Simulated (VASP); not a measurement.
# The band structure of ZrS₂, by element

ZrS₂, trigonal, space group P3̄m1 (No. 164), with a = 3.596 Å and c = 5.651 Å. Computed with LDA in VASP (a plane-wave cutoff of 350 eV and 8 × 8 × 4 k-points). The size of the dots shows how much of each state lies on each element, as shares of the weight projected on atoms.

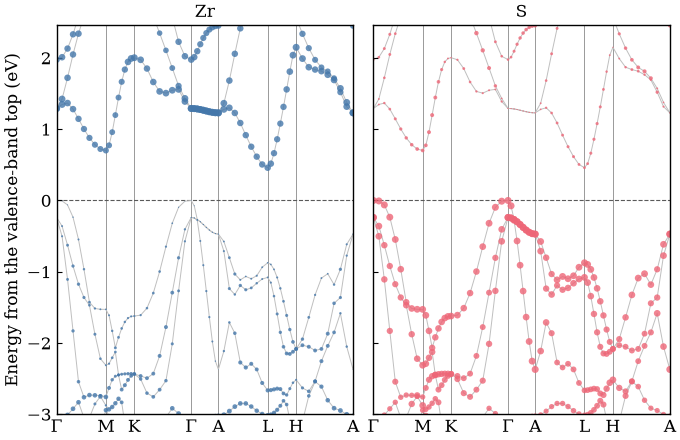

At the valence-band top, at Γ, nearly all of the weight lies on S. At the conduction-band bottom, at L, 85 % of the weight lies on Zr and 15 % on S. On the lines shown, the highest filled state is at Γ, the lowest empty one at L. That makes an indirect gap of 0.46 eV. Vertical transitions start at 1.29 eV, at Γ. LDA as a rule gives too small a gap, so the measured one is probably larger.

Run time: 6.4 s on 4 MPI ranks of Intel Xeon 6975P-C (Granite Rapids), shared host (VASP, SCF and bands, LDA, ZrS2, 3 atoms, k-mesh 8×8×4, cutoff 350 eV).
